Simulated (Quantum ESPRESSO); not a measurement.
# CsBr (Pm-3m): from the cell to the phonon bands

How does CsBr (Pm-3m) vibrate, and is this structure a minimum?

Method: DFT PBE, scalar-relativistic, plane waves, PseudoDojo norm-conserving pseudopotentials, in Quantum ESPRESSO 7.5.

The database entry behind the starting cell differs from later determinations by our own check (0.1 to 0.3 % short, probably kX units), so it need not match the best structure at ambient conditions.

### 1. The starting structure

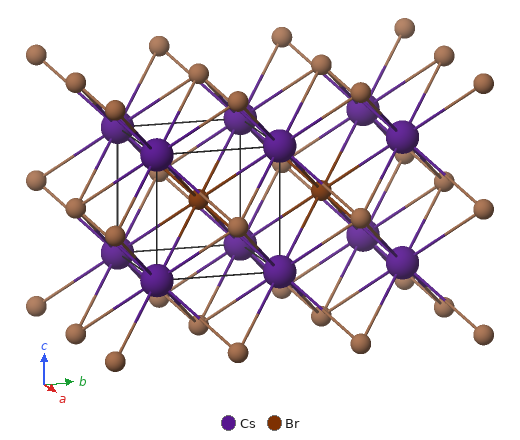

Start, viewed slightly off an axis; caesium purple, bromine brown. 1×2×1 cells are drawn. Some periodic images of atoms are drawn too.

### 2. A first look

A cheap run with smearing and empty bands tells whether the crystal has a gap, which decides between fixed occupations and smearing later on.

The input, probe.in:

```
&CONTROL
  calculation = 'scf'
  prefix      = 'x'
  outdir      = './tmp'
  pseudo_dir  = './pseudo'
  tprnfor     = .true.
  tstress     = .true.
  verbosity   = 'high'
/
&SYSTEM
  ibrav       = 0
  nat         = 2
  ntyp        = 2
  ecutwfc     = 55.0
  occupations = 'smearing'
  smearing    = 'gaussian'
  degauss     = 0.01
/
&ELECTRONS
  conv_thr         = 1.0d-07
  mixing_beta      = 0.7
  electron_maxstep = 100
/
ATOMIC_SPECIES
 Cs    132.9055  Cs.upf
 Br     79.9040  Br.upf
CELL_PARAMETERS angstrom
     4.286000000    0.000000000    0.000000000
     0.000000000    4.286000000    0.000000000
     0.000000000    0.000000000    4.286000000
ATOMIC_POSITIONS crystal
 Cs     0.000000000   0.000000000   0.000000000
 Br     0.500000000   0.500000000   0.500000000
K_POINTS automatic
 4 4 4 0 0 0
```

Run with:

```sh
> OMP_NUM_THREADS=1 mpirun -n 4 pw.x -nk 4 -in probe.in > probe.out
```

The program printed:

```text
[banners, grids, parts of the stress and lines that vanish by symmetry left out]
Program PWSCF v.7.5
     Message from routine setup:
     using ibrav=0 with symmetry is DISCOURAGED, use correct ibrav instead
[...]
kinetic-energy cutoff     =      55.0000  Ry
     charge density cutoff     =     220.0000  Ry
     scf convergence threshold =      1.0E-07
[...]
Exchange-correlation= PBE
                           (   1   4   3   4   0   0   0)
[...]
48 Sym. Ops., with inversion, found
[...]
(     0          1          0      )
                  (     0          0          1      )
[...]
(  0.0000000  1.0000000  0.0000000 )
                  (  0.0000000  0.0000000  1.0000000 )
[...]
(     0         -1          0      )
                  (     0          0          1      )
[...]
(  0.0000000 -1.0000000  0.0000000 )
[...]
(     0          0          1      )
                  (     1          0          0      )
[...]
( -1.0000000  0.0000000  0.0000000 )
                  (  0.0000000  1.0000000  0.0000000 )
[...]
number of k points=    10  Gaussian smearing, width (Ry)=  0.0100
[...]
End of self-consistent calculation
[...]
the Fermi energy is     5.7382 ev
!    total energy              =     -78.47852228 Ry
[...]
convergence has been achieved in   6 iterations
[...]
atom    1 type  1   force =     0.00000000    0.00000000    0.00000000
     atom    2 type  2   force =     0.00000000    0.00000000    0.00000000
[...]
Total force =     0.000000     Total SCF correction =     0.000000
[...]
total   stress  (Ry/bohr**3)                   (kbar)     P=       10.28
[...]
XML data file, charge density, pseudopotentials, collected wavefunctions

   JOB DONE.
```

It took 2.5 s on 4 MPI ranks of Arm Neoverse V2, shared host; 9.5 s of CPU time.

This step gave:

* volume per atom: 39.37 Å³
* pressure: 1.028 GPa
* gap on the k-mesh: 4.526 eV

A gap of 4.5 eV opens on this mesh, so the crystal is taken as an insulator; the start stands at 1.0 GPa.

### 3. Relaxing the cell and atoms

The relaxation runs at a cutoff a fifth above that of the response, since stress converges more slowly with the basis than frequencies do. Forces and stress are brought to rest with tight thresholds.

The input, relax.in:

```
&CONTROL
  calculation   = 'vc-relax'
  prefix        = 'x'
  outdir        = './tmp'
  pseudo_dir    = './pseudo'
  tprnfor       = .true.
  tstress       = .true.
  forc_conv_thr = 2.0d-05
  etot_conv_thr = 1.0d-07
  nstep         = 40
/
&SYSTEM
  ibrav       = 0
  nat         = 2
  ntyp        = 2
  ecutwfc     = 66
  occupations = 'fixed'
  nbnd        = 10
/
&ELECTRONS
  conv_thr         = 1.0d-11
  mixing_beta      = 0.7
  electron_maxstep = 100
/
&IONS
/
&CELL
  press_conv_thr = 0.2
/
ATOMIC_SPECIES
 Cs    132.9055  Cs.upf
 Br     79.9040  Br.upf
CELL_PARAMETERS angstrom
     4.286000000    0.000000000    0.000000000
     0.000000000    4.286000000    0.000000000
     0.000000000    0.000000000    4.286000000
ATOMIC_POSITIONS crystal
 Cs     0.000000000   0.000000000   0.000000000
 Br     0.500000000   0.500000000   0.500000000
K_POINTS automatic
 6 6 6 0 0 0
```

Run with:

```sh
> OMP_NUM_THREADS=1 mpirun -n 4 pw.x -nk 4 -in relax.in > relax.out
```

The program printed:

```text
[banners, grids, parts of the stress and lines that vanish by symmetry left out]
[banner, memory and clock lines left out]
Program PWSCF v.7.5

[...]
kinetic-energy cutoff     =      66.0000  Ry
     charge density cutoff     =     264.0000  Ry
     scf convergence threshold =      1.0E-11
[...]
energy convergence thresh.=      1.0E-07
     force convergence thresh. =      2.0E-05
     press convergence thresh. =      2.0E-01
     Exchange-correlation= PBE
                           (   1   4   3   4   0   0   0)
[...]
48 Sym. Ops., with inversion, found
[...]
number of k points=    20
[...]
c_bands:  1 eigenvalues not converged
[...]
End of self-consistent calculation
[...]
highest occupied, lowest unoccupied level (ev):     3.1295    7.6571
!    total energy              =     -78.47862186 Ry
[...]
convergence has been achieved in   9 iterations
[...]
atom    1 type  1   force =     0.00000000    0.00000000    0.00000000
     atom    2 type  2   force =     0.00000000    0.00000000    0.00000000
     Total force =     0.000000     Total SCF correction =     0.000000
[...]
total   stress  (Ry/bohr**3)                   (kbar)     P=       10.24
[...]
number of bfgs steps    =   0
[...]
CELL_PARAMETERS (angstrom)
[...]
ATOMIC_POSITIONS (crystal)
Cs               0.0000000000        0.0000000000        0.0000000000
Br               0.5000000000        0.5000000000        0.5000000000
[...]
New effective cutoffs (rho, wfc):  262.68   65.77
[...]
End of self-consistent calculation
[...]
highest occupied, lowest unoccupied level (ev):     3.0847    7.5929
!    total energy              =     -78.47880686 Ry
[...]
convergence has been achieved in   7 iterations
[...]
atom    1 type  1   force =     0.00000000    0.00000000    0.00000000
     atom    2 type  2   force =     0.00000000    0.00000000    0.00000000
     Total force =     0.000000     Total SCF correction =     0.000000
[...]
total   stress  (Ry/bohr**3)                   (kbar)     P=        9.35
[...]
number of bfgs steps    =   1
[...]
WARNING: bfgs curvature condition failed, Theta= 0.873
[...]
CELL_PARAMETERS (angstrom)
[...]
ATOMIC_POSITIONS (crystal)
Cs               0.0000000000        0.0000000000        0.0000000000
Br               0.5000000000        0.5000000000        0.5000000000
[...]
New effective cutoffs (rho, wfc):  261.68   65.52
[...]
End of self-consistent calculation
[...]
highest occupied, lowest unoccupied level (ev):     3.0360    7.5229
!    total energy              =     -78.47899191 Ry
[...]
convergence has been achieved in   8 iterations
[...]
atom    1 type  1   force =     0.00000000    0.00000000    0.00000000
     atom    2 type  2   force =     0.00000000    0.00000000    0.00000000
     Total force =     0.000000     Total SCF correction =     0.000000
[...]
total   stress  (Ry/bohr**3)                   (kbar)     P=        8.40
[...]
number of bfgs steps    =   2
[...]
CELL_PARAMETERS (angstrom)
[...]
ATOMIC_POSITIONS (crystal)
[...]
New effective cutoffs (rho, wfc):  260.18   65.15
[...]
End of self-consistent calculation
[...]
atom    1 type  1   force =     0.00000000    0.00000000    0.00000000
     atom    2 type  2   force =     0.00000000    0.00000000    0.00000000
     Total force =     0.000000     Total SCF correction =     0.000000
[...]
total   stress  (Ry/bohr**3)                   (kbar)     P=        2.38
[...]
number of bfgs steps    =   5
[...]
New effective cutoffs (rho, wfc):  251.81   63.05
[...]
highest occupied, lowest unoccupied level (ev):     2.5849    6.8490
!    total energy              =     -78.47986967 Ry
[...]
convergence has been achieved in   9 iterations
[...]
atom    1 type  1   force =     0.00000000    0.00000000    0.00000000
     atom    2 type  2   force =     0.00000000    0.00000000    0.00000000
     Total force =     0.000000     Total SCF correction =     0.000000
[...]
total   stress  (Ry/bohr**3)                   (kbar)     P=        0.17
[...]
number of bfgs steps    =   6
[...]
New effective cutoffs (rho, wfc):  251.59   62.99
[...]
highest occupied, lowest unoccupied level (ev):     2.5751    6.8345
!    total energy              =     -78.47987010 Ry
[...]
convergence has been achieved in   7 iterations
[...]
atom    1 type  1   force =     0.00000000    0.00000000    0.00000000
     atom    2 type  2   force =     0.00000000    0.00000000    0.00000000
     Total force =     0.000000     Total SCF correction =     0.000000
[...]
total   stress  (Ry/bohr**3)                   (kbar)     P=        0.01
[...]
number of bfgs steps    =   7
[...]
small trust_radius: resetting bfgs history
[...]
CELL_PARAMETERS (angstrom)
[...]
ATOMIC_POSITIONS (crystal)
[...]
New effective cutoffs (rho, wfc):  251.59   62.99
[...]
End of self-consistent calculation
[...]
highest occupied, lowest unoccupied level (ev):     2.5751    6.8344
!    total energy              =     -78.47987010 Ry
[...]
convergence has been achieved in   2 iterations
[...]
atom    1 type  1   force =     0.00000000    0.00000000    0.00000000
     atom    2 type  2   force =     0.00000000    0.00000000    0.00000000
     Total force =     0.000000     Total SCF correction =     0.000000
[...]
total   stress  (Ry/bohr**3)                   (kbar)     P=        0.01
[...]
bfgs converged in   9 scf cycles and   8 bfgs steps
[...]
End of BFGS Geometry Optimization
     Final enthalpy           =     -78.4798700953 Ry
     File ./tmp/x.bfgs deleted, as requested
[...]
CELL_PARAMETERS (angstrom)
[...]
ATOMIC_POSITIONS (crystal)
Cs               0.0000000000        0.0000000000        0.0000000000
Br               0.5000000000        0.5000000000        0.5000000000
[...]
Final scf calculation at the relaxed structure.
[...]
kinetic-energy cutoff     =      66.0000  Ry
     charge density cutoff     =     264.0000  Ry
     scf convergence threshold =      1.0E-13
[...]
press convergence thresh. =      2.0E-01
     Exchange-correlation= PBE
                           (   1   4   3   4   0   0   0)
[...]
48 Sym. Ops., with inversion, found
[...]
number of k points=    20
[...]
c_bands:  1 eigenvalues not converged
     c_bands:  1 eigenvalues not converged
     c_bands:  1 eigenvalues not converged
     c_bands:  1 eigenvalues not converged
[...]
End of self-consistent calculation
[...]
highest occupied, lowest unoccupied level (ev):     2.5751    6.8344
!    total energy              =     -78.47987456 Ry
[...]
convergence has been achieved in  13 iterations
[...]
atom    1 type  1   force =     0.00000000    0.00000000    0.00000000
     atom    2 type  2   force =     0.00000000    0.00000000    0.00000000
     Total force =     0.000000     Total SCF correction =     0.000000
[...]
total   stress  (Ry/bohr**3)                   (kbar)     P=        0.00
[...]
XML data file, charge density, pseudopotentials, collected wavefunctions
```

Run time: 41 s. Hardware: 4 MPI ranks.

Step by step:

```tsv
step	energy less that of the first step (eV)	largest force (eV/Å)	pressure (GPa)	volume (Å³)
1	0.0000	0.0000	1.02	78.73
2	-0.0025	0.0000	0.93	79.14
3	-0.0050	0.0000	0.84	79.60
4	-0.0083	0.0000	0.70	80.28
5	-0.0122	0.0000	0.51	81.32
6	-0.0159	0.0000	0.24	82.89
7	-0.0170	0.0000	0.02	84.32
8	-0.0170	0.0000	0.00	84.43
9	-0.0170	0.0000	0.00	84.43
10	-0.0170	0.0000	0.00	84.43
```

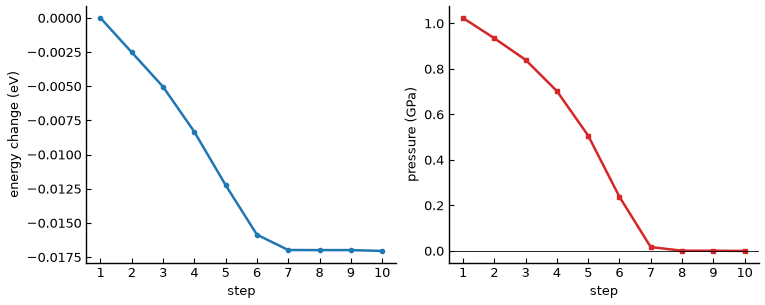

Energy and pressure along the relaxation.

```tsv
conventional cell, symmetrised	before	after	change
a (Å)	4.286	4.387	+2.4 %
b (Å)	4.286	4.387	+2.4 %
c (Å)	4.286	4.387	+2.4 %
volume (Å³/atom)	39.37	42.22	+7.2 %
```

Final coordinates:

```
CELL_PARAMETERS angstrom
4.38704 0.00000 0.00000
0.00000 4.38704 0.00000
0.00000 0.00000 4.38704
ATOMIC_POSITIONS crystal
Cs 0.00000 0.00000 0.00000
Br 0.50000 0.50000 0.50000
```

The last row of the table of steps is pw.x's closing run on a basis chosen anew for the final cell, so its energy can jump.

This step gave:

```
volume per atom   : 42.22 Å³
pressure          : 0 GPa
gap on the k-mesh : 4.259 eV
```

The volume changes by +7.2 % from the cell with which this run began.

### 4. Self-consistent run for the response

Perturbation theory inherits every error of the wavefunctions, so the threshold is set near the limit of the arithmetic. With a gap, occupations are fixed, which also allows the response to an electric field.

The input, scf.in:

```
&CONTROL
  calculation = 'scf'
  prefix      = 'x'
  outdir      = './tmp'
  pseudo_dir  = './pseudo'
  tprnfor     = .true.
  tstress     = .true.
/
&SYSTEM
  ibrav       = 0
  nat         = 2
  ntyp        = 2
  ecutwfc     = 55.0
  occupations = 'fixed'
  nbnd        = 10
/
&ELECTRONS
  conv_thr         = 1.0d-12
  mixing_beta      = 0.7
  electron_maxstep = 100
/
ATOMIC_SPECIES
 Cs    132.9055  Cs.upf
 Br     79.9040  Br.upf
CELL_PARAMETERS angstrom
     4.387044756    0.000000000    0.000000000
     0.000000000    4.387044756    0.000000000
     0.000000000    0.000000000    4.387044756
ATOMIC_POSITIONS crystal
 Cs     0.000000000   0.000000000   0.000000000
 Br     0.500000000   0.500000000   0.500000000
K_POINTS automatic
 8 8 8 0 0 0
```

Run with:

```sh
> OMP_NUM_THREADS=1 mpirun -n 4 pw.x -nk 4 -in scf.in > scf.out
```

The program printed:

```text
[banners, grids, parts of the stress and lines that vanish by symmetry left out]
[banner, memory and clock lines left out]
Program PWSCF v.7.5

[...]
kinetic-energy cutoff     =      55.0000  Ry
     charge density cutoff     =     220.0000  Ry
     scf convergence threshold =      1.0E-12
[...]
Exchange-correlation= PBE
                           (   1   4   3   4   0   0   0)
[...]
48 Sym. Ops., with inversion, found
[...]
number of k points=    35
[...]
c_bands:  1 eigenvalues not converged
[...]
End of self-consistent calculation
[...]
highest occupied, lowest unoccupied level (ev):     2.5751    6.8344
!    total energy              =     -78.47986015 Ry
[...]
convergence has been achieved in  11 iterations
[...]
atom    1 type  1   force =     0.00000000    0.00000000    0.00000000
     atom    2 type  2   force =     0.00000000    0.00000000    0.00000000
     Total force =     0.000000     Total SCF correction =     0.000000
[...]
total   stress  (Ry/bohr**3)                   (kbar)     P=        0.01
[...]
XML data file, charge density, pseudopotentials, collected wavefunctions
```

It took 7.3 s on 4 MPI ranks; 29 s of CPU time.

This step gave:

```yaml
pressure: 0.001 GPa
```

The cell stands at 0.001 GPa, close enough for phonons.

(Continued in part 2 of 5.)

[Host names and launcher messages were left out of these logs when they were recorded.]

[Logs are printed without paths, hosts, clocks, repeated set-up lines and the standing remarks that a program may print on its own settings, such as how far it seeks lower states.]

[Hosts, paths, dates, database ids (printed as entryN), source tags and the programs' standing remarks are cut or masked in the printed files.]
